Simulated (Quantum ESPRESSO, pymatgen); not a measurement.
# The cell of YPt₃ by six functionals, against the measured one

YPt₃ in the cubic space group Pm3̄m, with a = 4.069 Å, as measured (Journal of Solid State Chemistry 7, 40 (1973)). The cell and the atoms were relaxed at zero pressure with six functionals in Quantum ESPRESSO.

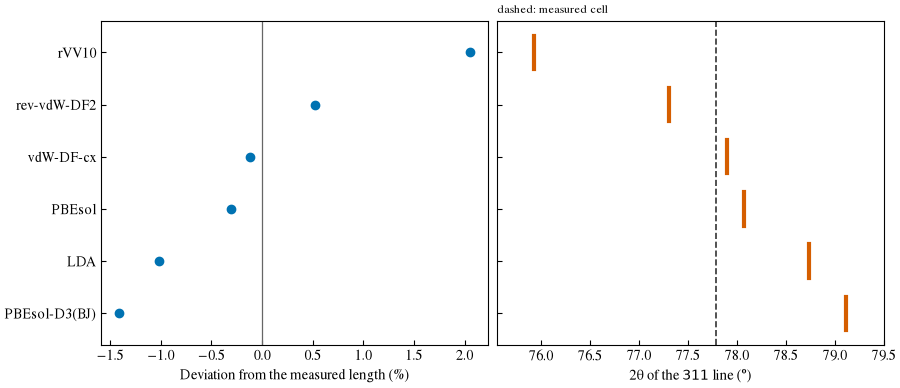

vdW-DF-cx comes closest to the measured volume (−0.4 %); PBEsol-D3(BJ) gives the smallest cell (−4.2 %) and rVV10 the largest (+6.3 %). The dispersion correction in PBEsol-D3(BJ) makes the cell's volume 3.3 % smaller than with PBEsol alone. In a powder pattern that matters: with Cu Kα₁ radiation (1.5406 Å) the (311) line stands at 77.78° for the measured cell and between 75.93° and 79.12° for the computed ones, a smaller cell giving the larger angle. The computed cells leave out thermal expansion and zero-point motion, which usually make a real cell slightly larger; the temperature of the measurement isn't recorded.

| functional | a (Å) | volume (%) |
| --- | --- | --- |
| measured | 4.069 |  |
| PBEsol-D3(BJ) | 4.011 | −4.2 |
| LDA | 4.027 | −3.0 |
| PBEsol | 4.056 | −0.9 |
| vdW-DF-cx | 4.064 | −0.4 |
| rev-vdW-DF2 | 4.090 | +1.6 |
| rVV10 | 4.153 | +6.3 |

Wall times of the underlying runs (YPt3), on shared hosts:

| program | run | level | atoms | k-mesh | cutoff | hardware | wall time |
| --- | --- | --- | --- | --- | --- | --- | --- |
| pymatgen | X-ray powder pattern | – | – | – | – | 4 threads of Arm Neoverse V1 | 1.6 s |
| Quantum ESPRESSO's pw.x | cell relaxation | PBEsol | 4 | 8×8×8 | 544.2 eV | 4 MPI ranks of Arm Neoverse V1 | 37 s |
| Quantum ESPRESSO's pw.x | cell relaxation | LDA | 4 | 8×8×8 | 544.2 eV | 4 MPI ranks of Arm Neoverse V1 | 38 s |
| Quantum ESPRESSO's pw.x | cell relaxation | PBEsol-D3(BJ) | 4 | 8×8×8 | 544.2 eV | 4 MPI ranks of Arm Neoverse V1 | 42 s |
| Quantum ESPRESSO's pw.x | cell relaxation | vdW-DF-cx | 4 | 8×8×8 | 544.2 eV | 4 MPI ranks of Arm Neoverse V1 | 62 s |
| Quantum ESPRESSO's pw.x | cell relaxation | rVV10 | 4 | 8×8×8 | 544.2 eV | 4 MPI ranks of Arm Neoverse V1 | 62 s |
| Quantum ESPRESSO's pw.x | cell relaxation | rev-vdW-DF2 | 4 | 8×8×8 | 544.2 eV | 4 MPI ranks of Arm Neoverse V1 | 63 s |

[This study's Quantum ESPRESSO runs used version 7.5.]
